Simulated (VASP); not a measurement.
# Bands of TiSi₂ along high-symmetry lines

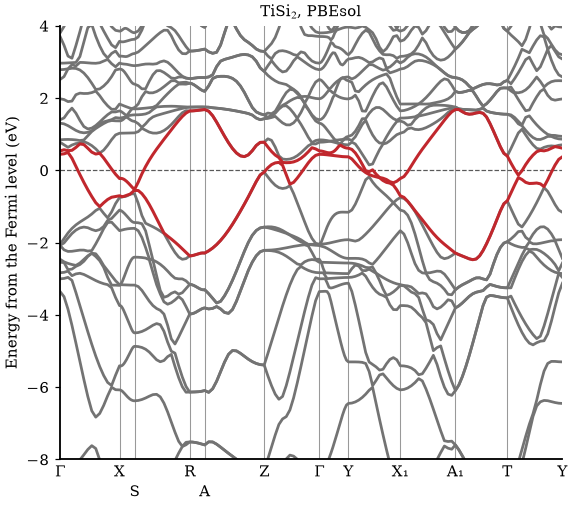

TiSi₂ (space group Cmcm, No. 63); a = 3.577 Å, b = 13.696 Å and c = 3.612 Å. The bands below were computed with PBEsol in VASP (9 × 9 × 9 k-points). Zero is the Fermi level.

Two bands cross the Fermi level on these lines, so there is no gap. The lowest of them runs from −2.47 eV between A₁ and T (about 33 % of the way from A₁) to 0.49 eV between Γ and X (about 13 % of the way from Γ). Another, higher up, runs from −0.53 eV at S to 1.68 eV between A₁ and T (about 7 % of the way from A₁). The run says nothing on whether this crystal structure is the stable one.

Run time: 5 min on 4 MPI ranks of AMD EPYC 7R43 (Zen 3), shared host (VASP, SCF and bands, PBEsol, TiSi2, 6 atoms, k-mesh 9×9×9, cutoff 400 eV).
